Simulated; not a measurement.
# SiC (P6_3mc): C_i (4-fold void), q = −3

How does the lattice of SiC (P6_3mc) respond to C_i (4-fold void) at charge −3, and which states lie at the filling edge? The model is a cell of 108 host atoms with 1 C put in.

Program: an electronic-structure code. Level of theory: plane-wave PAW DFT, r2SCAN; relaxation and single points of a defect supercell at fixed charge in a uniform background. Results are calculated unless marked as measured.

**1. The structure**

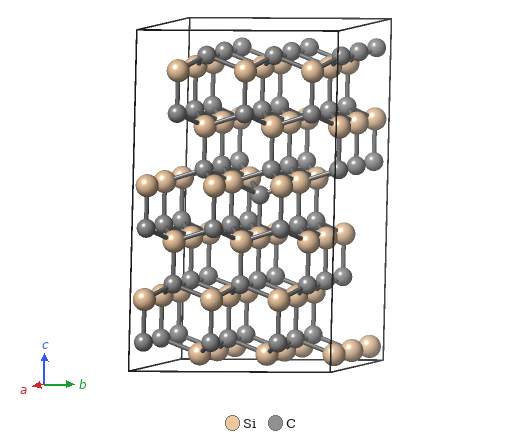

Start, viewed slightly off an axis; silicon light orange, carbon grey. Bonds to atoms that aren't drawn are left out.

The cell holds 109 atoms: 54 Si and 55 C. Cell: a = 9.236 Å, b = 9.236 Å, c = 15.108 Å, α = 90.0°, β = 90.0°, γ = 120.0°. It derives from SiC (space group P6_3mc). Nearest the centre at fractional (0.667, 0.667, 0.125): C109 at 0.00 Å, Si100 at 1.89 Å, Si88 at 1.89 Å, Si52 at 1.89 Å, Si102 at 1.89 Å, C108 at 2.18 Å, C96 at 2.18 Å, C60 at 2.18 Å. The cell carries charge −3.

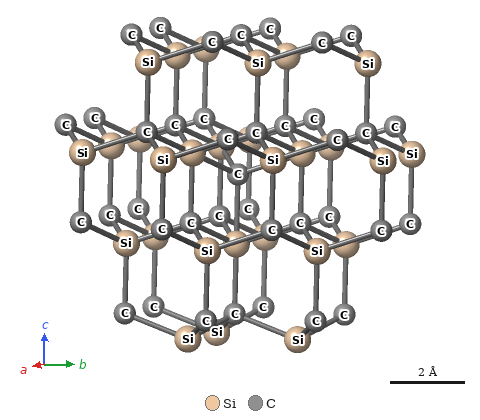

The atoms within 5 Å of the centre.

Screening for the image-charge correction: ε∞ = (7.09, 7.09, 7.35), ε0 = (10.43, 10.43, 10.95), computed on the host (DFPT, PBEsol, on the r2SCAN cell), and a cell off the functional's own equilibrium shifts the ionic part.

The cell's shortest repeat is 9.2 Å.

The total moment is held at 1 μB.

**2. Geometry, r2SCAN**

Random displacements of about 0.05 Å break the site symmetry at the start, so that the relaxation can reach a distorted minimum if there is one. Forces are taken at one point at (¼, ¼, ¼). The cell holds 3 electrons more than the neutral one, with a uniform background that keeps it neutral on the whole. The electron count is odd, so at least one spin is unpaired; this run locks the moment at 1 μB.

Input file qm3_M1.relax/input.yaml:

```yaml
crystal:
  lattice:
    - [9.23599493, 0.0, 0.0]
    - [-4.61799746, 7.99860624, 0.0]
    - [0.0, 0.0, 15.1078644]
  atoms:
    - { symbol: Si, position: [0.11111111, 0.22222222, 0.8329854] }
    - { symbol: Si, position: [0.22222222, 0.11111111, 0.3329854] }
[... 1 atom line left out ...]
    - { symbol: Si, position: [0.11111111, 0.22222222, 0.16650102] }
[... 1 atom line left out ...]
    - { symbol: Si, position: [0.0, 0.0, 0.99972248] }
[... 3 atom lines left out ...]
    - { symbol: C, position: [0.22222222, 0.11111111, 0.20799668] }
[... 1 atom line left out ...]
    - { symbol: C, position: [0.11111111, 0.22222222, 0.04152848] }
[... 1 atom line left out ...]
    - { symbol: Si, position: [0.22222222, 0.44444444, 0.3329854] }
[... 1 atom line left out ...]
    - { symbol: Si, position: [0.11111111, 0.55555556, 0.16650102] }
[... 5 atom lines left out ...]
    - { symbol: C, position: [0.22222222, 0.44444444, 0.20799668] }
[... 1 atom line left out ...]
    - { symbol: C, position: [0.11111111, 0.55555556, 0.04152848] }
[... 3 atom lines left out ...]
    - { symbol: Si, position: [0.11111111, 0.88888889, 0.16650102] }
[... 1 atom line left out ...]
    - { symbol: Si, position: [0.0, 0.66666667, 0.99972248] }
[... 3 atom lines left out ...]
    - { symbol: C, position: [0.22222222, 0.77777778, 0.20799668] }
[... 1 atom line left out ...]
    - { symbol: C, position: [0.11111111, 0.88888889, 0.04152848] }
[... 3 atom lines left out ...]
    - { symbol: Si, position: [0.44444444, 0.22222222, 0.16650102] }
[... 7 atom lines left out ...]
    - { symbol: C, position: [0.44444444, 0.22222222, 0.04152848] }
    - { symbol: Si, position: [0.44444444, 0.55555556, 0.8329854] }
    - { symbol: Si, position: [0.55555556, 0.44444444, 0.3329854] }
[... 1 atom line left out ...]
    - { symbol: Si, position: [0.44444444, 0.55555556, 0.16650102] }
[... 1 atom line left out ...]
    - { symbol: Si, position: [0.33333333, 0.33333333, 0.99972248] }
[... 3 atom lines left out ...]
    - { symbol: C, position: [0.55555556, 0.44444444, 0.20799668] }
[... 1 atom line left out ...]
    - { symbol: C, position: [0.44444444, 0.55555556, 0.04152848] }
[... 1 atom line left out ...]
    - { symbol: Si, position: [0.55555556, 0.77777778, 0.3329854] }
[... 1 atom line left out ...]
    - { symbol: Si, position: [0.44444444, 0.88888889, 0.16650102] }
[... 1 atom line left out ...]
    - { symbol: Si, position: [0.33333333, 0.66666667, 0.99972248] }
[... 3 atom lines left out ...]
    - { symbol: C, position: [0.55555556, 0.77777778, 0.20799668] }
[... 1 atom line left out ...]
    - { symbol: C, position: [0.44444444, 0.88888889, 0.04152848] }
[... 1 atom line left out ...]
    - { symbol: Si, position: [0.88888889, 0.11111111, 0.3329854] }
[... 1 atom line left out ...]
    - { symbol: Si, position: [0.77777778, 0.22222222, 0.16650102] }
[... 1 atom line left out ...]
    - { symbol: Si, position: [0.66666667, 0.0, 0.99972248] }
[... 3 atom lines left out ...]
    - { symbol: C, position: [0.88888889, 0.11111111, 0.20799668] }
[... 1 atom line left out ...]
    - { symbol: C, position: [0.77777778, 0.22222222, 0.04152848] }
    - { symbol: Si, position: [0.77777778, 0.55555556, 0.8329854] }
    - { symbol: Si, position: [0.88888889, 0.44444444, 0.3329854] }
[... 1 atom line left out ...]
    - { symbol: Si, position: [0.77777778, 0.55555556, 0.16650102] }
[... 1 atom line left out ...]
    - { symbol: Si, position: [0.66666667, 0.33333333, 0.99972248] }
[... 3 atom lines left out ...]
    - { symbol: C, position: [0.88888889, 0.44444444, 0.20799668] }
[... 1 atom line left out ...]
    - { symbol: C, position: [0.77777778, 0.55555556, 0.04152848] }
    - { symbol: Si, position: [0.77777778, 0.88888889, 0.8329854] }
    - { symbol: Si, position: [0.88888889, 0.77777778, 0.3329854] }
[... 1 atom line left out ...]
    - { symbol: Si, position: [0.77777778, 0.88888889, 0.16650102] }
[... 1 atom line left out ...]
    - { symbol: Si, position: [0.66666667, 0.66666667, 0.99972248] }
    - { symbol: C, position: [0.66666667, 0.66666667, 0.87436694] }
    - { symbol: C, position: [0.66666667, 0.66666667, 0.37436694] }
[... 1 atom line left out ...]
    - { symbol: C, position: [0.88888889, 0.77777778, 0.20799668] }
[... 1 atom line left out ...]
    - { symbol: C, position: [0.77777778, 0.88888889, 0.04152848] }
    - { symbol: C, position: [0.666667, 0.666667, 0.124613] }
  host:
    repeats: [3, 3, 1]
    atoms:
      - { symbol: Si, position: [0.33333333, 0.66666667, 0.8329854] }
      - { symbol: Si, position: [0.66666667, 0.33333333, 0.3329854] }
      # ... 10 more atoms of the perfect host
total_charge: -3
basis:
  ecutwfc: 500
  xc_grid: 2
hamiltonian:
  xc: r2scan
  pseudopotentials: { kind: paw, paw: { folder: soft_1 } }
kpoints:
  mp_grid: { grid: [1, 1, 1], shift: [0.25, 0.25, 0.25] }
magnetization:
  spin_polarized: true
  initial_magnetization: 1
  spin_locking: { lock_magnetization: hard }
scf:
  occupations: { method: fixed }
  max_iter: 100
output:
  forces: true
  charged_corrections:
    epsilon: [7.09, 7.09, 7.35]
    static_epsilon: [10.43, 10.43, 10.95]
    defect_position: [0.666667, 0.666667, 0.124613]
relax:
  f_tol: 0.02
  max_steps: 80
  random_displacement: { amplitude: 0.05, seed: 17 }
checkpoint:
  write: "../qm3_M1.relax.run"
  compress: false
  write_wavefunctions: true
  write_every: 100000
```

On the command line:

```sh
$ dft run input.yaml --threads 4 --pin off --max-ram 15073MiB --backend cpu --events-out ev --progress --plain --runs-dir out
```

Numbers of over 12 decimals in the logs are rounded to 6 here.

The program printed:

```text
[... repeated set-up lines and file paths are left out, and long positions are rounded to six places ...]
Warning: This run holds its total moment fixed (magnetization.spin_locking.lock_magnetization: hard) and mixes its density by anderson or broyden (scf.mixing.algorithm, typed or taken by auto). [...]
Engine: dft, aarch64-unknown-linux-gnu
Pseudopotentials: kind: paw
Pseudopotential: Si, paw, valence charge 4, recommended cutoff 500 eV (meta_gga), soft_1/Si.paw
Pseudopotential: C, paw, valence charge 4, recommended cutoff 500 eV (meta_gga), soft_1/C.paw
Functional definition: r2SCAN
  parameter k0 = 0.174
  parameter k1 = 0.065
  parameter a1 = 4.9479
  exchange = r2scan_x(k0 = k0, k1 = k1, a1 = a1)
  correlation = r2scan_c
Crystal: 109 atoms, lattice volume = 1116.095 Å³
Basis set: ecut = 500 eV, 28399 PW (Γ), exchange–correlation on 144×144×240 points (8 copies of the dense FFT grid, shifted against one another)
Bands: 329, of which v1, the nominal top of the filled ones, is band 220 counted from 1 (219 counted from 0)
Symmetry: 1 space group operations
k-points: 1
Non-local potential: Si, projectors of the file, l = 0: 2, l = 1: 2, l = 2: 1
Non-local potential: C, projectors of the file, l = 0: 2, l = 1: 2, l = 2: 1
PAW form: soft (Blöchl's): semilocal exchange-correlation on the pseudo side does not see the compensation charge
PAW frozen core: Si, regenerated for the run's functional (the file was generated under x = pbe(κ = 0.804, μ = 0.219515), c = pbe(β = 0.066725))
PAW frozen core: C, regenerated for the run's functional (the file was generated under x = pbe(κ = 0.804, μ = 0.219515), c = pbe(β = 0.066725))
PAW one-centre angular grid: Si, 302 points (default); XC on 160 Gauss nodes
PAW one-centre angular grid: C, 302 points (default); XC on 219 of its mesh's 2255 points in the sphere
Initial density: superposition of atomic densities (chi_scale 0.1, normalization cell)
Starting moments: Σ|m| = 1 μB on 109 of 109 sites
Initial wavefunctions: pseudopotential atomic-orbital guess
Functional: x = r2scan, c = r2scan; τ floored in thin density (d = 2e-4 eV/Å³)
SCF iter   1: F=—  HF=-48408.239877 eV  |F-HF|=—  |Δ(HF+E_count)|=         —  Δρ=7.21e-2 (↑7.21e-2 ↓7.12e-2)  dr2=2.99e2  dr2_τ=7.69e0  dr2_m=1.82e-1  M=1.000 μB ∫|m|=1.013 μB  β_m=1.20  ethr=3.10e-3  ⟨swp⟩=5.0  Hψ=2254  notcnv=0  defer=212
preconditioner: auto → Resta (q_TF=auto, 2.335 Å⁻¹)  ε∞=3.9  [insulator: Δε(μ)=0.139 eV  Ē_g=13.722 eV  n_scr=244 (ndim 8)  ℏωp=23.3 eV  f_vac=0.000  ε∞_Penn≈3.9]
spin=Collinear: Resta preconditioning applied to the charge; magnetization (m = ρ↑ − ρ↓) channel mixes plain (no charge-response kernel on spin).
SCF iter   2: F=—  HF=-48352.184053 eV  |F-HF|=—  |Δ(HF+E_count)|=    5.61e1  Δρ=4.10e-2 (↑4.07e-2 ↓4.10e-2)  dr2=8.91e1  dr2_τ=5.22e-1  dr2_m=2.64e-2  M=1.000 μB ∫|m|=1.680 μB  β_m=1.20  ethr=3.10e-3  ⟨swp⟩=3.5  Hψ=1134  notcnv=0  defer=213  κ⁻¹=1.0e0(r=1)
SCF iter   3: F=—  HF=-48337.669888 eV  |F-HF|=—  |Δ(HF+E_count)|=    1.45e1  Δρ=2.02e-2 (↑2.02e-2 ↓1.98e-2)  dr2=1.87e1  dr2_τ=1.77e-1  dr2_m=1.55e-2  M=1.000 μB ∫|m|=2.071 μB  β_m=1.20  ethr=3.10e-3  ⟨swp⟩=3.0  Hψ=1110  notcnv=0  defer=215  κ⁻¹=3.1e-1(r=2)
SCF iter   4: F=—  HF=-48337.128383 eV  |F-HF|=—  |Δ(HF+E_count)|=   5.42e-1  Δρ=1.18e-2 (↑1.15e-2 ↓1.18e-2)  dr2=4.08e0  dr2_τ=2.47e-2  dr2_m=2.26e-2  M=1.000 μB ∫|m|=3.006 μB  β_m=1.20  ethr=3.10e-3  ⟨swp⟩=2.5  Hψ=948  notcnv=0  defer=214  κ⁻¹=1.9e-2(r=3)
SCF iter   5: F=—  HF=-48337.572104 eV  |F-HF|=—  |Δ(HF+E_count)|=   4.44e-1  Δρ=7.23e-3 (↑7.23e-3 ↓7.21e-3)  dr2=1.32e0  dr2_τ=7.86e-3  dr2_m=2.80e-3  M=1.000 μB ∫|m|=3.340 μB  β_m=1.20  ethr=9.30e-4  ⟨swp⟩=2.0  Hψ=738  notcnv=0  defer=213  κ⁻¹=4.2e-3(r=4)
SCF iter   6: F=—  HF=-48337.803845 eV  |F-HF|=—  |Δ(HF+E_count)|=   2.32e-1  Δρ=1.47e-3 (↑1.47e-3 ↓1.46e-3)  dr2=1.24e-1  dr2_τ=7.76e-4  dr2_m=3.41e-3  M=1.000 μB ∫|m|=3.729 μB  β_m=1.20  ethr=3.01e-4  ⟨swp⟩=2.5  Hψ=1007  notcnv=0  defer=215  κ⁻¹=3.4e-4(r=5)
SCF iter   7: F=—  HF=-48337.821469 eV  |F-HF|=—  |Δ(HF+E_count)|=   1.76e-2  Δρ=6.93e-4 (↑6.44e-4 ↓6.93e-4)  dr2=2.09e-2  dr2_τ=1.34e-4  dr2_m=3.25e-4  M=1.000 μB ∫|m|=3.672 μB  β_m=1.20  ethr=2.83e-5  ⟨swp⟩=2.5  Hψ=895  notcnv=0  defer=215  κ⁻¹=6.4e-5(r=6)
SCF iter   8: F=—  HF=-48337.824126 eV  |F-HF|=—  |Δ(HF+E_count)|=   2.66e-3  Δρ=3.87e-4 (↑3.75e-4 ↓3.87e-4)  dr2=4.25e-3  dr2_τ=2.88e-5  dr2_m=5.13e-5  M=1.000 μB ∫|m|=3.656 μB  β_m=1.20  ethr=4.75e-6  ⟨swp⟩=3.0  Hψ=898  notcnv=0  defer=215  κ⁻¹=1.1e-5(r=7)
SCF iter   9: F=—  HF=-48337.824748 eV  |F-HF|=—  |Δ(HF+E_count)|=   6.22e-4  Δρ=1.70e-4 (↑1.57e-4 ↓1.70e-4)  dr2=1.20e-3  dr2_τ=8.98e-6  dr2_m=2.74e-5  M=1.000 μB ∫|m|=3.660 μB  β_m=1.20  ethr=9.68e-7  ⟨swp⟩=2.0  Hψ=1109  notcnv=0  defer=215  κ⁻¹=2.6e-6(r=8)
SCF iter  10: F=—  HF=-48337.825072 eV  |F-HF|=—  |Δ(HF+E_count)|=   3.24e-4  Δρ=5.90e-5 (↑5.90e-5 ↓5.46e-5)  dr2=1.85e-4  dr2_τ=1.09e-6  dr2_m=3.91e-6  M=1.000 μB ∫|m|=3.657 μB  β_m=1.20  ethr=2.73e-7  ⟨swp⟩=2.5  Hψ=892  notcnv=0  defer=215  κ⁻¹=2.0e-6(r=8)
[...]
relax step  16: F+E_penalty+E_count = -48343.10706415 eV  Δ(F+E_penalty+E_count) = -1.829e-4 eV  max|allowed force component| = 1.263e-2 eV/Å  Δτ_max = 0.0097 Å  (9 SCF iters, accepted)
NSCF: frozen V_eff on 1 k-points
the band table was solved once a step of the walk had ended and its energy, with any forces and stress, was formed, with the checks that follow a solve (3466 applications of the Hamiltonian). They found nothing against the state; [...]
iter 1 solved again at ethr=1.26e-12 eV; its pass at ethr=3.10e-3 eV (dr2=5.52e-9 eV) is discarded
SCF iter   1: F=—  HF=-48343.107064 eV  |F-HF|=—  |Δ(HF+E_count)|=         —  Δρ=4.32e-7 (↑4.32e-7 ↓4.17e-7)  dr2=5.58e-9  dr2_τ=3.79e-11  dr2_m=1.88e-10  M=1.000 μB ∫|m|=1.176 μB  β_m=1.20  ethr=1.26e-12  ⟨swp⟩=3.0  Hψ=2408  notcnv=0
SCF iter   2: F=-48343.107064 eV  HF=-48343.107064 eV  |F-HF|=1.80e-9  |Δ(HF+E_count)|=   2.06e-9  Δρ=3.03e-7 (↑3.03e-7 ↓3.00e-7)  dr2=2.76e-9  dr2_τ=1.58e-11  dr2_m=8.48e-12  M=1.000 μB ∫|m|=1.176 μB  ethr=1.26e-12  ⟨swp⟩=3.0  Hψ=1269  notcnv=0
SCF 17 converged in 2 iterations: F = -48343.107064 eV  dr2 = 2.76e-9
NSCF: frozen V_eff on 1 k-points
the band table was solved once a step of the walk had ended and its energy, with any forces and stress, was formed, with the checks that follow a solve (2122 applications of the Hamiltonian). They found nothing against the state; [...]
SCF converged after 2 iterations
Stability not checked: this state was not tested for a lower state beside it, because the mixer in use, unlike msr1, does not test its closes by its own steps (another_mixer; see scf.mixing.algorithm and scf.lower_state_search)
Magnetization: 1.0000 μB (220.0000 up, 219.0000 down)
Absolute magnetization: 1.1793 μB (∫|ρ↑−ρ↓|, with the PAW one-centre terms)
Spin contamination: 0.0072 ħ² per cell (⟨S²⟩ above its minimum at these occupations)
Per-site moments (μB) at R_I (Å): [(0.000380444, 0.770929), (0.000258537, 0.777051), (0.000416375, 0.774519), [... 106 left out ...]
Free energy (F): -48343.107064 eV
Harris-Foulkes:  -48343.107064 eV  (|F-HF|=1.80e-9)
Internal energy: -48343.107064 eV  (E = F + TS)
E sigma→0 (E₀):  -48343.107064 eV
Fermi energy:    11.904809 (↑ 11.904809, ↓ 11.469265) eV
--- Per-component energies (eV) ---
  E_band       = 1437.480217
  E_kinetic    = 7379.531352
  E_local      = -5262.394274  (includes V_loc(G=0)·N_el)
  E_nonlocal   = 2418.391544
  E_hartree    = 1800.230472
  E_xc         = -5565.318790
  E_vxc        = -6484.814855  (∫ρ·V_xc dr)
  E_paw        = -33579.908284  (= ΣΔE_a)
  E_vpaw       = -516.598795  (= ΣTr[D̂ρ^β])
  E_aug_tail   = 0.000802  (compensation charges beyond the density's cutoff)
  E_vtau       = 302.903336  (kinetic-family band-sum trace: ∫τ·v_τ [+ j·A + Jᵃ·Aᵃ] dr)
  E_ewald      = -15528.149934
  E_core_change = -5.489951  (= ΣΔE_core)
  E_smearing   = -0.000000  (= −TS)
  E_closure    = -0.000000  (closes the sum)
  E_deformation_potential = -54.572829  (in the stress; not in F)
  Σ components = -48343.107064   (vs F -48343.107064, Δ=0.00e0)
--- Forces (eV/Å), atoms counted from 1 ---
  atom   1  Si     0.00050845     0.00061763     0.00087216
  atom   2  Si    -0.00323950    -0.00047737    -0.00116891
  [... 49 atoms left out ...]
  atom  52  Si    -0.00444229    -0.00396539    -0.01046515
  [... 7 atoms left out ...]
  atom  60  C      0.00486109    -0.00018129     0.00254213
  [... 9 atoms left out ...]
  atom  70  C      0.00004330    -0.00022952    -0.00226793
  [... 17 atoms left out ...]
  atom  88  Si     0.00568863     0.00541769     0.00033462
  [... 7 atoms left out ...]
  atom  96  C     -0.00404848     0.00330221    -0.00194003
  [... 3 atoms left out ...]
  atom 100  Si     0.00486264     0.00317609     0.00096727
  [... 1 atom left out ...]
  atom 102  Si    -0.00555236    -0.00572761     0.01131480
  [... 3 atoms left out ...]
  atom 106  C      0.00026490     0.00096572    -0.00708636
  [... 1 atom left out ...]
  atom 108  C      0.00396181    -0.00313803    -0.00237213
  atom 109  C      0.01262285    -0.00231895    -0.00682659
  max |Σ_I F_I| component: 3.94e-2 eV/Å
--- Charged-cell corrections in eV (Makov–Payne, q = -3.000 e, ε = [10.430, 10.430, 10.950]) ---
  F (periodic)     = -48343.107064  (uncorrected; the corrections below are reported, never added to it)
  E_corr1          = +1.498704  (monopole, q²α_M/2ε̄L, of the cell on which ε is isotropic)
  F Makov-Payne    = -48341.608360  (F + E_corr1; no measured alignment; for a localised charge, not one spread in a band: unchecked)
  no potential alignment in this run, which stands beside a crystal: run the host's input off dft write-host-input, and read the two finished runs by dft place-levels (neither reads a slab, a wire or a sheet, whose cell leaves a vacuum)
--- Band table (eV) ---
  k-point 0 ↑: bands = ["-6.5703", "-6.1749", "-6.0925", "-6.0655", [... 321 left out ...] "18.1990", "18.2172", "18.2737", "18.3042"]
  k-point 0 ↓: bands = ["-6.5635", "-6.1412", "-6.0885", "-6.0564", [... 321 left out ...] "18.2060", "18.2265", "18.2834", "18.3125"]
--- Relaxed structure (16 steps of the walk, 14 accepted, 0 SCFs on fresh bases) ---
  F+E_penalty+E_count = -48343.10706415 eV   max|allowed force component| = 1.263e-2 eV/Å
  atoms:
    - { symbol: Si, position: [0.109945, 0.218594, 0.832941] }
    - { symbol: Si, position: [0.222427, 0.113480, 0.332274] }
    [... 49 atoms left out ...]
    - { symbol: Si, position: [0.456539, 0.569521, 0.162361] }
    [... 7 atoms left out ...]
    - { symbol: C, position: [0.422977, 0.542062, 0.031800] }
    [... 9 atoms left out ...]
    - { symbol: C, position: [0.545847, 0.790777, 0.218500] }
    [... 17 atoms left out ...]
    - { symbol: Si, position: [0.779571, 0.568706, 0.162535] }
    [... 7 atoms left out ...]
    - { symbol: C, position: [0.785450, 0.541709, 0.032790] }
    [... 3 atoms left out ...]
    - { symbol: Si, position: [0.772985, 0.879380, 0.172097] }
    [... 1 atom left out ...]
    - { symbol: Si, position: [0.660599, 0.653730, 1.004501] }
    [... 3 atoms left out ...]
    - { symbol: C, position: [0.910872, 0.790435, 0.218939] }
    [... 1 atom left out ...]
    - { symbol: C, position: [0.780483, 0.894827, 0.036400] }
    - { symbol: C, position: [0.671647, 0.677200, 0.123000] }
```

Wall time 17 min (4 threads of Arm Neoverse V2, shared host); peak memory 5.3 GiB.

Step by step:

```
step  energy less that of the first step (eV)  largest force component (eV/Å)
   1                                   0.0000                          3.2767
   2                                  -3.3403                          2.0470
   3                                  -5.0179                          0.8107
   4                                  -5.1475                          0.2284
   5                                  -5.1267                          0.8702
   6                                  -5.1756                          0.1784
   7                                  -5.2138                          0.8955
   8                                  -5.2198                          0.7684
   9                                  -5.2693                          0.2457
  10                                  -5.2685                          0.2094
  11                                  -5.2774                          0.0696
  12                                  -5.2790                          0.0605
  13                                  -5.2799                          0.0661
  14                                  -5.2813                          0.0454
  15                                  -5.2818                          0.0272
  16                                  -5.2820                          0.0126
```

Relaxation steps 5, 10 were tried and not accepted.

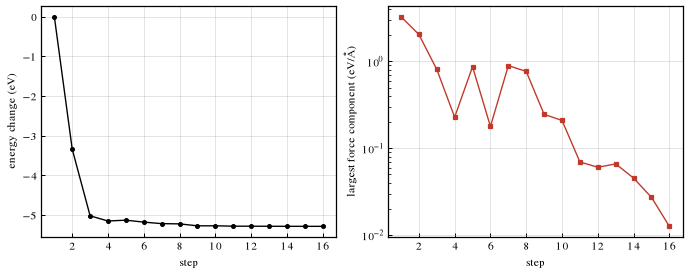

Energy and largest force along the relaxation.

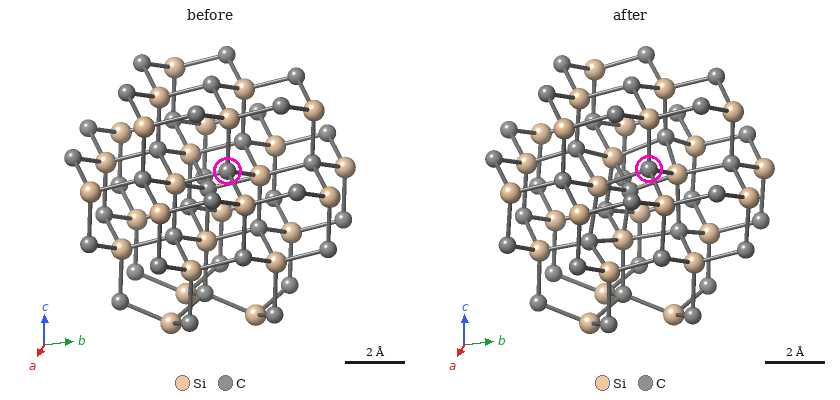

Before and after: the atoms that start within 5 Å of the centre. C106, which moves most, is ringed if it is among them.

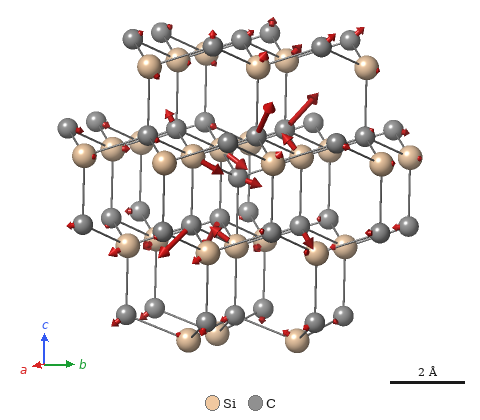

Displacements in the relaxation from the typed sites near the centre, exaggerated, the mean shift taken out; the longest in the cell stands for 0.24 Å.

The atoms that moved most (Å, from the sites as typed, ahead of the random displacement, the mean shift of all atoms taken out):

```
 atom      dx      dy      dz  length
 C106   0.145   0.104   0.161   0.240
  C70  -0.149   0.107   0.154   0.240
  C60  -0.136  -0.105  -0.152   0.229
  C96   0.135  -0.108  -0.137   0.220
 Si52   0.048   0.115  -0.067   0.141
 Si88  -0.044   0.108  -0.065   0.133
Si102   0.004  -0.100   0.068   0.121
Si100   0.000  -0.073   0.080   0.108
```

The largest force component ends at 0.0126 eV/Å, within the tolerance of 0.02 eV/Å. The energy fell by 5.28 eV, counted from the randomly displaced start.

Neighbours of C109 at the end:

```
 atom  distance (Å)
Si100         1.779
Si102         1.800
 Si52         1.820
 Si88         1.831
 C108         2.178
  C58         2.332
  C70         2.398
 C106         2.401
  C96         2.417
  C60         2.422
```

(Continued in part 2 of 2.)

[Logs are printed without paths, hosts, clocks, repeated set-up lines and the standing remarks that a program may print on its own settings, such as how far it seeks lower states.]

[Hosts, paths, dates, database ids (printed as entryN), source tags and the programs' standing remarks are cut or masked in the printed files.]

[A defect's name tells the site on which it was built; relaxed atoms can leave that site.]

[For some hosts the program warned that the k-mesh of the response run may be too coarse for force constants and the static dielectric constant; such warnings are not shown here.]
